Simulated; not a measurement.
# GeN₂ (singlet): PBE, BLYP, r2SCAN, B97M-V, PBE0, B3LYP, wB97M-V, B2PLYP over vertical spin and charge gaps, def2-QZVPP

Aim: run GeN₂ (singlet) with these functionals over vertical spin and charge gaps, and hold them against the top wave-function level at the same points.

Program: an electronic-structure code, Gaussian basis. Level of theory: def2-QZVPP, all electrons in the functionals, frozen cores in the correlation of double hybrids and RPA. These are calculated values, not measurements.

The runs, in order: PBE, BLYP, r2SCAN, B97M-V, PBE0, B3LYP, wB97M-V, B2PLYP, at charge 0, singlet; charge 0, triplet; charge 1, doublet.

6 further runs of the same task are left out: 6 set aside as unsound or not needed.

## Step 1: The system

The geometry is a PBE0/def2-TZVP stationary point (not a proven minimum). No spin-orbit coupling is included. The filled d shell of Ge may be among the frozen orbitals whatever the setting's name suggests; the logs give the count.

3 atoms, charge 0, spin multiplicity 1.

Atoms are counted from 1 here; the program's logs count them from 0.

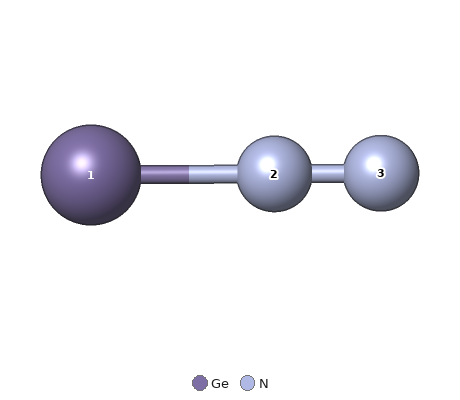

The structure; germanium purple, nitrogen light blue; atoms are numbered from 1 in the order of the file.

No dispersion term is added; B97M-V, wB97M-V hold VV10 nonlocal correlation. B3LYP takes the VWN-RPA correlation.

The geometry shown and the zero of energy belong to the point charge 0, singlet. The yardstick, RCCSD(T), and other wave-function levels (R restricted, U unrestricted, valence and pair active spaces) come from earlier runs.

## Step 2: PBE, charge 0, singlet

in.yaml

```yaml
crystal:
  periodic: [false, false, false]
  atoms:
    - {symbol: Ge, position_ang: [0.000000, 0.000000, 1.660700]}
    - {symbol: N, position_ang: [0.000000, 0.000000, -0.269200]}
    - {symbol: N, position_ang: [0.000000, 0.000000, -1.391500]}
basis:
  gaussian: {orbitals: "def2-QZVPP.json"}
magnetization: {spin_polarized: true, initial_magnetization: 0}
hamiltonian: {xc: {name: PBE}}
output: {orbitals: {seedname: orbitals}}
```

The run is started by

```console
$ dft run in.yaml --threads 1 --pin off --events-out ev --progress --plain --max-ram 2393MiB
```

Log:

```text
Functional definition: PBE
  name "PBE"
  cite "Perdew, Burke & Ernzerhof, Phys. Rev. Lett. 77, 3865 (1996) doi:10.1103/PhysRevLett.77.3865"
  parent pbe
  parameter kappa = 0.804
  parameter beta = 0.06672455060314922
  exchange = pbe_x(kappa = kappa, mu = beta*pi^2/3)
  correlation = pbe_c(beta = beta)
843 factors; their error is unknown
mean field evaluation 1: about -59470.0344 eV, gradient 5.7e1 eV
mean field evaluation 2: about -59134.3286 eV, gradient 1.7e2 eV
mean field evaluation 4: about -59480.6582 eV, gradient 3.6e1 eV
mean field evaluation 8: about -59486.8998 eV, gradient 3.6e0 eV
mean field evaluation 16: about -59486.9404 eV, gradient 1.2e-4 eV
mean field evaluation 32: about -59484.6588 eV, gradient 2.5e1 eV
mean field evaluation 64: about -59486.7836 eV, gradient 6.0e0 eV
mean field evaluation 96: about -59487.5749 eV, gradient 4.0e-1 eV
mean field -59487.57852422 eV, -2186.1281886363 hartree, gradient 5.2e-6 eV, S^2 1.005882; 7 other end points of the search recorded, 0 dependent functions left out
reference -59487.57855572 eV, -2186.1281897937 hartree; 23, 23 occupied and 180, 180 virtual orbitals, 843 factors
Total energy: -59487.57855572 eV, -2186.1281897937 hartree
```

Run time: 41 s. Hardware: 1 thread of Arm Neoverse V1, shared host; peak memory 0.45 GiB.

From the report: ⟨S²⟩ of the determinant 1.006 (pure singlet: 0.00). The determinant is far from a pure spin state, so its energy mixes those of several spin states (harmless only where they are near-degenerate, as at dissociation).

## Step 3: PBE, charge 0, triplet

Edit in.yaml of step 2 so:

```diff
@@ -8,3 +8,3 @@
   gaussian: {orbitals: "def2-QZVPP.json"}
-magnetization: {spin_polarized: true, initial_magnetization: 0}
+magnetization: {spin_polarized: true, initial_magnetization: 2}
 hamiltonian: {xc: {name: PBE}}
```

Launched as before.

Log:

```text
Functional definition: PBE
  name "PBE"
  cite "Perdew, Burke & Ernzerhof, Phys. Rev. Lett. 77, 3865 (1996) doi:10.1103/PhysRevLett.77.3865"
  parent pbe
  parameter kappa = 0.804
  parameter beta = 0.06672455060314922
  exchange = pbe_x(kappa = kappa, mu = beta*pi^2/3)
  correlation = pbe_c(beta = beta)
843 factors; their error is unknown
mean field evaluation 1: about -59469.8707 eV, gradient 5.7e1 eV
mean field evaluation 2: about -59155.9635 eV, gradient 1.8e2 eV
mean field evaluation 4: about -59482.5867 eV, gradient 3.3e1 eV
mean field evaluation 8: about -59487.8034 eV, gradient 3.4e-1 eV
mean field evaluation 16: about -59487.7949 eV, gradient 1.0e-3 eV
mean field -59487.79490175 eV, -2186.1361403635 hartree, gradient 4.0e-5 eV, S^2 2.006659; 0 other end points of the search recorded, 0 dependent functions left out
reference -59487.79493501 eV, -2186.1361415858 hartree; 24, 22 occupied and 179, 181 virtual orbitals, 843 factors
Total energy: -59487.79493501 eV, -2186.1361415858 hartree
```

It took 6 s on 1 thread of Arm Neoverse V1, shared host.

From the report: ⟨S²⟩ of the determinant 2.007 (pure triplet: 2.00).

From charge 0, singlet: -0.216 eV.

## Step 4: PBE, charge 1, doublet

Edit in.yaml of step 3 so:

```diff
@@ -8,3 +8,4 @@
   gaussian: {orbitals: "def2-QZVPP.json"}
-magnetization: {spin_polarized: true, initial_magnetization: 2}
+total_charge: 1
+magnetization: {spin_polarized: true, initial_magnetization: 1}
 hamiltonian: {xc: {name: PBE}}
```

Launched as before.

Log:

```text
Functional definition: PBE
  name "PBE"
  cite "Perdew, Burke & Ernzerhof, Phys. Rev. Lett. 77, 3865 (1996) doi:10.1103/PhysRevLett.77.3865"
  parent pbe
  parameter kappa = 0.804
  parameter beta = 0.06672455060314922
  exchange = pbe_x(kappa = kappa, mu = beta*pi^2/3)
  correlation = pbe_c(beta = beta)
843 factors; their error is unknown
mean field evaluation 1: about -59385.4856 eV, gradient 1.1e2 eV
mean field evaluation 2: about -58623.0670 eV, gradient 2.3e2 eV
mean field evaluation 4: about -59464.9152 eV, gradient 6.2e1 eV
mean field evaluation 8: about -59479.8000 eV, gradient 5.2e-1 eV
mean field evaluation 16: about -59479.7920 eV, gradient 3.7e-4 eV
mean field evaluation 32: about -59479.7062 eV, gradient 3.9e0 eV
mean field -59479.79199167 eV, -2185.8420388430 hartree, gradient 6.0e-5 eV, S^2 0.753421; 3 other end points of the search recorded, 0 dependent functions left out
reference -59479.79202983 eV, -2185.8420402451 hartree; 23, 22 occupied and 180, 181 virtual orbitals, 843 factors
Total energy: -59479.79202983 eV, -2185.8420402451 hartree
```

Run time: 16 s. Hardware: 1 thread of Arm Neoverse V1, shared host; peak memory 0.39 GiB.

From the report: ⟨S²⟩ of the determinant 0.753 (pure doublet: 0.75).

From charge 0, singlet: +7.787 eV.

## Step 5: BLYP, charge 0, singlet

Edit in.yaml of step 4 so:

```diff
@@ -8,5 +8,3 @@
   gaussian: {orbitals: "def2-QZVPP.json"}
-total_charge: 1
-magnetization: {spin_polarized: true, initial_magnetization: 1}
-hamiltonian: {xc: {name: PBE}}
-output: {orbitals: {seedname: orbitals}}
+magnetization: {spin_polarized: true, initial_magnetization: 0}
+hamiltonian: {xc: {name: BLYP}}
```

Same command.

Log, cut to the lines that bear on the results:

```text
Functional definition: BLYP
  name "BLYP"
  cite "Becke, Phys. Rev. A 38, 3098 (1988) doi:10.1103/PhysRevA.38.3098"
  cite "Lee, Yang & Parr, Phys. Rev. B 37, 785 (1988) doi:10.1103/PhysRevB.37.785"
[...]
843 factors; their error is unknown
[...]
mean field -59500.82568668 eV, -2186.6150128773 hartree, gradient 1.9e-5 eV, S^2 1.004337; 7 other end points of the search recorded, 0 dependent functions left out
reference -59500.82595189 eV, -2186.6150226235 hartree; 23, 23 occupied and 180, 180 virtual orbitals, 843 factors
Total energy: -59500.82595189 eV, -2186.6150226235 hartree
```

Run time: 38 s. Hardware: 1 thread of Arm Neoverse V1, shared host; peak memory 0.45 GiB.

From the report: ⟨S²⟩ of the determinant 1.004 (pure singlet: 0.00). The determinant is far from a pure spin state, so its energy mixes those of several spin states (harmless only where they are near-degenerate, as at dissociation).

## Step 6: BLYP, charge 0, triplet

Edit in.yaml of step 5 so:

```diff
@@ -8,3 +8,3 @@
   gaussian: {orbitals: "def2-QZVPP.json"}
-magnetization: {spin_polarized: true, initial_magnetization: 0}
+magnetization: {spin_polarized: true, initial_magnetization: 2}
 hamiltonian: {xc: {name: BLYP}}
```

The command is unchanged.

Log:

```text
Functional definition: BLYP
  name "BLYP"
  cite "Becke, Phys. Rev. A 38, 3098 (1988) doi:10.1103/PhysRevA.38.3098"
  cite "Lee, Yang & Parr, Phys. Rev. B 37, 785 (1988) doi:10.1103/PhysRevB.37.785"
  parameter beta = 0.0042
  parameter a = 0.04918
  parameter b = 0.132
  parameter c = 0.2533
  parameter d = 0.349
  exchange = b88_x(beta = beta)
  correlation = lyp_c(a = a, b = b, c = c, d = d)
843 factors; their error is unknown
mean field evaluation 1: about -59481.5235 eV, gradient 6.0e1 eV
mean field evaluation 2: about -59143.5360 eV, gradient 1.9e2 eV
mean field evaluation 4: about -59495.4573 eV, gradient 3.4e1 eV
mean field evaluation 8: about -59500.9914 eV, gradient 3.4e-1 eV
mean field evaluation 16: about -59500.9831 eV, gradient 1.2e-3 eV
mean field -59500.98312952 eV, -2186.6207987949 hartree, gradient 6.4e-5 eV, S^2 2.005366; 0 other end points of the search recorded, 0 dependent functions left out
reference -59500.98339476 eV, -2186.6208085423 hartree; 24, 22 occupied and 179, 181 virtual orbitals, 843 factors
Total energy: -59500.98339476 eV, -2186.6208085423 hartree
```

Wall time 6 s (1 thread of Arm Neoverse V1, shared host).

From the report: ⟨S²⟩ of the determinant 2.005 (pure triplet: 2.00).

From charge 0, singlet: -0.157 eV.

## Step 7: BLYP, charge 1, doublet

Edit in.yaml of step 6 so:

```diff
@@ -8,3 +8,4 @@
   gaussian: {orbitals: "def2-QZVPP.json"}
-magnetization: {spin_polarized: true, initial_magnetization: 2}
+total_charge: 1
+magnetization: {spin_polarized: true, initial_magnetization: 1}
 hamiltonian: {xc: {name: BLYP}}
```

Same command.

Log:

```text
Functional definition: BLYP
  name "BLYP"
  cite "Becke, Phys. Rev. A 38, 3098 (1988) doi:10.1103/PhysRevA.38.3098"
  cite "Lee, Yang & Parr, Phys. Rev. B 37, 785 (1988) doi:10.1103/PhysRevB.37.785"
  parameter beta = 0.0042
  parameter a = 0.04918
  parameter b = 0.132
  parameter c = 0.2533
  parameter d = 0.349
  exchange = b88_x(beta = beta)
  correlation = lyp_c(a = a, b = b, c = c, d = d)
843 factors; their error is unknown
mean field evaluation 1: about -59395.8723 eV, gradient 1.2e2 eV
mean field evaluation 2: about -58626.1972 eV, gradient 2.3e2 eV
mean field evaluation 4: about -59482.4173 eV, gradient 5.2e1 eV
mean field evaluation 8: about -59493.1817 eV, gradient 6.6e-1 eV
mean field evaluation 16: about -59493.1751 eV, gradient 2.7e-4 eV
mean field evaluation 32: about -59493.1752 eV, gradient 6.7e-2 eV
mean field -59493.17513400 eV, -2186.3338602519 hartree, gradient 4.0e-5 eV, S^2 0.752787; 3 other end points of the search recorded, 0 dependent functions left out
reference -59493.17540262 eV, -2186.3338701238 hartree; 23, 22 occupied and 180, 181 virtual orbitals, 843 factors
Total energy: -59493.17540262 eV, -2186.3338701238 hartree
```

It took 16 s on 1 thread of Arm Neoverse V1, shared host; peak memory 0.38 GiB.

From the report: ⟨S²⟩ of the determinant 0.753 (pure doublet: 0.75).

From charge 0, singlet: +7.651 eV.

## Step 8: r2SCAN, charge 0, singlet

Edit in.yaml of step 7 so:

```diff
@@ -8,4 +8,3 @@
   gaussian: {orbitals: "def2-QZVPP.json"}
-total_charge: 1
-magnetization: {spin_polarized: true, initial_magnetization: 1}
-hamiltonian: {xc: {name: BLYP}}
+magnetization: {spin_polarized: true, initial_magnetization: 0}
+hamiltonian: {xc: {name: r2SCAN}}
```

The command is unchanged.

Log, cut to the lines that bear on the results:

```text
Functional definition: r2SCAN
  name "r2SCAN"
  cite "Furness, Kaplan, Ning, Perdew & Sun, J. Phys. Chem. Lett. 11, 8208 (2020) doi:10.1021/acs.jpclett.0c02405"
  cite "Furness, Kaplan, Ning, Perdew & Sun, J. Phys. Chem. Lett. 11, 9248 (2020) doi:10.1021/acs.jpclett.0c03077"
  parent r2scan
[...]
843 factors; their error is unknown
[...]
mean field -59497.29864523 eV, -2186.4853964947 hartree, gradient 6.9e-5 eV, S^2 1.015838; 8 other end points of the search recorded, 0 dependent functions left out
reference -59497.29865867 eV, -2186.4853969887 hartree; 23, 23 occupied and 180, 180 virtual orbitals, 843 factors
Total energy: -59497.29865867 eV, -2186.4853969887 hartree
```

Run time: 84 s. Hardware: 1 thread of Arm Neoverse V1, shared host; peak memory 0.52 GiB.

From the report: ⟨S²⟩ of the determinant 1.016 (pure singlet: 0.00). The determinant is far from a pure spin state, so its energy mixes those of several spin states (harmless only where they are near-degenerate, as at dissociation).

## Step 9: r2SCAN, charge 0, triplet

Edit in.yaml of step 8 so:

```diff
@@ -8,3 +8,3 @@
   gaussian: {orbitals: "def2-QZVPP.json"}
-magnetization: {spin_polarized: true, initial_magnetization: 0}
+magnetization: {spin_polarized: true, initial_magnetization: 2}
 hamiltonian: {xc: {name: r2SCAN}}
```

The command is unchanged.

Log:

```text
Functional definition: r2SCAN
  name "r2SCAN"
  cite "Furness, Kaplan, Ning, Perdew & Sun, J. Phys. Chem. Lett. 11, 8208 (2020) doi:10.1021/acs.jpclett.0c02405"
  cite "Furness, Kaplan, Ning, Perdew & Sun, J. Phys. Chem. Lett. 11, 9248 (2020) doi:10.1021/acs.jpclett.0c03077"
  parent r2scan
  parameter k0 = 0.174
  parameter k1 = 0.065
  parameter a1 = 4.9479
  exchange = r2scan_x(k0 = k0, k1 = k1, a1 = a1)
  correlation = r2scan_c
843 factors; their error is unknown
mean field evaluation 1: about -59482.5653 eV, gradient 5.1e1 eV
mean field evaluation 2: about -59290.5302 eV, gradient 1.6e2 eV
mean field evaluation 4: about -59493.3966 eV, gradient 3.1e1 eV
mean field evaluation 8: about -59497.4989 eV, gradient 2.7e-1 eV
mean field evaluation 16: about -59497.4997 eV, gradient 2.9e-3 eV
mean field -59497.49966045 eV, -2186.4927836676 hartree, gradient 8.1e-5 eV, S^2 2.019325; 0 other end points of the search recorded, 0 dependent functions left out
reference -59497.49967376 eV, -2186.4927841570 hartree; 24, 22 occupied and 179, 181 virtual orbitals, 843 factors
Total energy: -59497.49967376 eV, -2186.4927841570 hartree
```

Wall time 14 s (1 thread of Arm Neoverse V1, shared host); peak memory 0.28 GiB.

From the report: ⟨S²⟩ of the determinant 2.019 (pure triplet: 2.00).

From charge 0, singlet: -0.201 eV.

## Step 10: r2SCAN, charge 1, doublet

Edit in.yaml of step 9 so:

```diff
@@ -8,3 +8,4 @@
   gaussian: {orbitals: "def2-QZVPP.json"}
-magnetization: {spin_polarized: true, initial_magnetization: 2}
+total_charge: 1
+magnetization: {spin_polarized: true, initial_magnetization: 1}
 hamiltonian: {xc: {name: r2SCAN}}
```

Launched as before.

Log, cut to the lines that bear on the results:

```text
Functional definition: r2SCAN
  name "r2SCAN"
  cite "Furness, Kaplan, Ning, Perdew & Sun, J. Phys. Chem. Lett. 11, 8208 (2020) doi:10.1021/acs.jpclett.0c02405"
  cite "Furness, Kaplan, Ning, Perdew & Sun, J. Phys. Chem. Lett. 11, 9248 (2020) doi:10.1021/acs.jpclett.0c03077"
  parent r2scan
[...]
843 factors; their error is unknown
[...]
mean field -59489.35659715 eV, -2186.1935316109 hartree, gradient 4.2e-5 eV, S^2 0.759667; 1 other end points of the search recorded, 0 dependent functions left out
reference -59489.35661162 eV, -2186.1935321428 hartree; 23, 22 occupied and 180, 181 virtual orbitals, 843 factors
Total energy: -59489.35661162 eV, -2186.1935321428 hartree
```

It took 20 s on 1 thread of Arm Neoverse V1, shared host; peak memory 0.4 GiB.

From the report: ⟨S²⟩ of the determinant 0.760 (pure doublet: 0.75).

From charge 0, singlet: +7.942 eV.

## Step 11: B97M-V, charge 0, singlet

Edit in.yaml of step 10 so:

```diff
@@ -8,4 +8,3 @@
   gaussian: {orbitals: "def2-QZVPP.json"}
-total_charge: 1
-magnetization: {spin_polarized: true, initial_magnetization: 1}
-hamiltonian: {xc: {name: r2SCAN}}
+magnetization: {spin_polarized: true, initial_magnetization: 0}
+hamiltonian: {xc: {name: B97M-V}}
```

Same command.

Log, cut to the lines that bear on the results:

```text
Functional definition: B97M-V
  name "B97M-V"
  cite "Mardirossian & Head-Gordon, J. Chem. Phys. 142, 074111 (2015) doi:10.1063/1.4907719"
  cite "Becke, J. Chem. Phys. 107, 8554 (1997) doi:10.1063/1.475007"
  cite "Vydrov & Van Voorhis, J. Chem. Phys. 133, 244103 (2010) doi:10.1063/1.3521275"
  # Of w^i u^j: cxij and so on, Table III.
[...]
  gx(w, u) = cx00 + cx01*u + cx02*u^2 + (cx10 + cx11*u)*w
  gss(w, u) = css00 + css02*u^2 + css10*w + (css32*w^3 + css42*w^4)*u^2
  gos(w, u) = cos00 + cos01*u + cos03*u^3 + cos10*w + cos32*w^3*u^2
[...]
      + integral(e_c_pw_mod_opposite_spin*gos(b97_w_opposite, b97_u_opposite)) + vv10(b, c)
843 factors; their error is unknown
[...]
mean field -59487.73706927 eV, -2186.1340150593 hartree, gradient 2.5e-5 eV, S^2 1.009176; 7 other end points of the search recorded, 0 dependent functions left out
reference -59487.73711717 eV, -2186.1340168195 hartree; 23, 23 occupied and 180, 180 virtual orbitals, 843 factors
Total energy: -59487.73711717 eV, -2186.1340168195 hartree
```

It took 2.2 min on 1 thread of Arm Neoverse V1, shared host; peak memory 0.57 GiB.

From the report: ⟨S²⟩ of the determinant 1.009 (pure singlet: 0.00). The determinant is far from a pure spin state, so its energy mixes those of several spin states (harmless only where they are near-degenerate, as at dissociation).

## Step 12: B97M-V, charge 0, triplet

Edit in.yaml of step 11 so:

```diff
@@ -8,3 +8,3 @@
   gaussian: {orbitals: "def2-QZVPP.json"}
-magnetization: {spin_polarized: true, initial_magnetization: 0}
+magnetization: {spin_polarized: true, initial_magnetization: 2}
 hamiltonian: {xc: {name: B97M-V}}
```

The command is unchanged.

Log, cut to the lines that bear on the results:

```text
Functional definition: B97M-V
  name "B97M-V"
  cite "Mardirossian & Head-Gordon, J. Chem. Phys. 142, 074111 (2015) doi:10.1063/1.4907719"
  cite "Becke, J. Chem. Phys. 107, 8554 (1997) doi:10.1063/1.475007"
  cite "Vydrov & Van Voorhis, J. Chem. Phys. 133, 244103 (2010) doi:10.1063/1.3521275"
  # Of w^i u^j: cxij and so on, Table III.
[...]
  gx(w, u) = cx00 + cx01*u + cx02*u^2 + (cx10 + cx11*u)*w
  gss(w, u) = css00 + css02*u^2 + css10*w + (css32*w^3 + css42*w^4)*u^2
  gos(w, u) = cos00 + cos01*u + cos03*u^3 + cos10*w + cos32*w^3*u^2
[...]
      + integral(e_c_pw_mod_opposite_spin*gos(b97_w_opposite, b97_u_opposite)) + vv10(b, c)
843 factors; their error is unknown
[...]
mean field -59487.96028477 eV, -2186.1422180777 hartree, gradient 3.0e-5 eV, S^2 2.011463; 0 other end points of the search recorded, 0 dependent functions left out
reference -59487.96033513 eV, -2186.1422199284 hartree; 24, 22 occupied and 179, 181 virtual orbitals, 843 factors
Total energy: -59487.96033513 eV, -2186.1422199284 hartree
```

It took 20 s on 1 thread of Arm Neoverse V1, shared host; peak memory 0.33 GiB.

From the report: ⟨S²⟩ of the determinant 2.011 (pure triplet: 2.00).

From charge 0, singlet: -0.223 eV.

## Step 13: B97M-V, charge 1, doublet

Edit in.yaml of step 12 so:

```diff
@@ -8,3 +8,4 @@
   gaussian: {orbitals: "def2-QZVPP.json"}
-magnetization: {spin_polarized: true, initial_magnetization: 2}
+total_charge: 1
+magnetization: {spin_polarized: true, initial_magnetization: 1}
 hamiltonian: {xc: {name: B97M-V}}
```

Same command.

Log, cut to the lines that bear on the results:

```text
Functional definition: B97M-V
  name "B97M-V"
  cite "Mardirossian & Head-Gordon, J. Chem. Phys. 142, 074111 (2015) doi:10.1063/1.4907719"
  cite "Becke, J. Chem. Phys. 107, 8554 (1997) doi:10.1063/1.475007"
  cite "Vydrov & Van Voorhis, J. Chem. Phys. 133, 244103 (2010) doi:10.1063/1.3521275"
  # Of w^i u^j: cxij and so on, Table III.
[...]
  gx(w, u) = cx00 + cx01*u + cx02*u^2 + (cx10 + cx11*u)*w
  gss(w, u) = css00 + css02*u^2 + css10*w + (css32*w^3 + css42*w^4)*u^2
  gos(w, u) = cos00 + cos01*u + cos03*u^3 + cos10*w + cos32*w^3*u^2
[...]
      + integral(e_c_pw_mod_opposite_spin*gos(b97_w_opposite, b97_u_opposite)) + vv10(b, c)
843 factors; their error is unknown
[...]
mean field -59480.08882551 eV, -2185.8529472853 hartree, gradient 6.2e-5 eV, S^2 0.755603; 2 other end points of the search recorded, 0 dependent functions left out
reference -59480.08887882 eV, -2185.8529492443 hartree; 23, 22 occupied and 180, 181 virtual orbitals, 843 factors
Total energy: -59480.08887882 eV, -2185.8529492443 hartree
```

Wall time 29 s (1 thread of Arm Neoverse V1, shared host); peak memory 0.46 GiB.

From the report: ⟨S²⟩ of the determinant 0.756 (pure doublet: 0.75).

From charge 0, singlet: +7.648 eV.

## Step 14: PBE0, charge 0, singlet

Edit in.yaml of step 13 so:

```diff
@@ -8,4 +8,4 @@
   gaussian: {orbitals: "def2-QZVPP.json"}
-total_charge: 1
-magnetization: {spin_polarized: true, initial_magnetization: 1}
-hamiltonian: {xc: {name: B97M-V}}
+magnetization: {spin_polarized: true, initial_magnetization: 0}
+hamiltonian: {xc: {name: PBE0}}
+output: {orbitals: {seedname: orbitals}}
```

The command is unchanged.

Log, cut to the lines that bear on the results:

```text
Functional definition: PBE0
  name "PBE0"
  cite "Adamo & Barone, J. Chem. Phys. 110, 6158 (1999) doi:10.1063/1.478522"
  cite "Perdew, Burke & Ernzerhof, Phys. Rev. Lett. 77, 3865 (1996) doi:10.1103/PhysRevLett.77.3865"
  parent pbe
[...]
890 factors; their error is unknown
[...]
mean field -59488.46520267 eV, -2186.1607734682 hartree, gradient 1.1e-5 eV, S^2 1.012397; 5 other end points of the search recorded, 0 dependent functions left out
reference -59488.46522551 eV, -2186.1607743074 hartree; 23, 23 occupied and 180, 180 virtual orbitals, 890 factors
Total energy: -59488.46522551 eV, -2186.1607743074 hartree
```

It took 43 s on 1 thread of Arm Neoverse V1, shared host; peak memory 0.5 GiB.

From the report: ⟨S²⟩ of the determinant 1.012 (pure singlet: 0.00). The determinant is far from a pure spin state, so its energy mixes those of several spin states (harmless only where they are near-degenerate, as at dissociation).

[end of part 1 of 2]
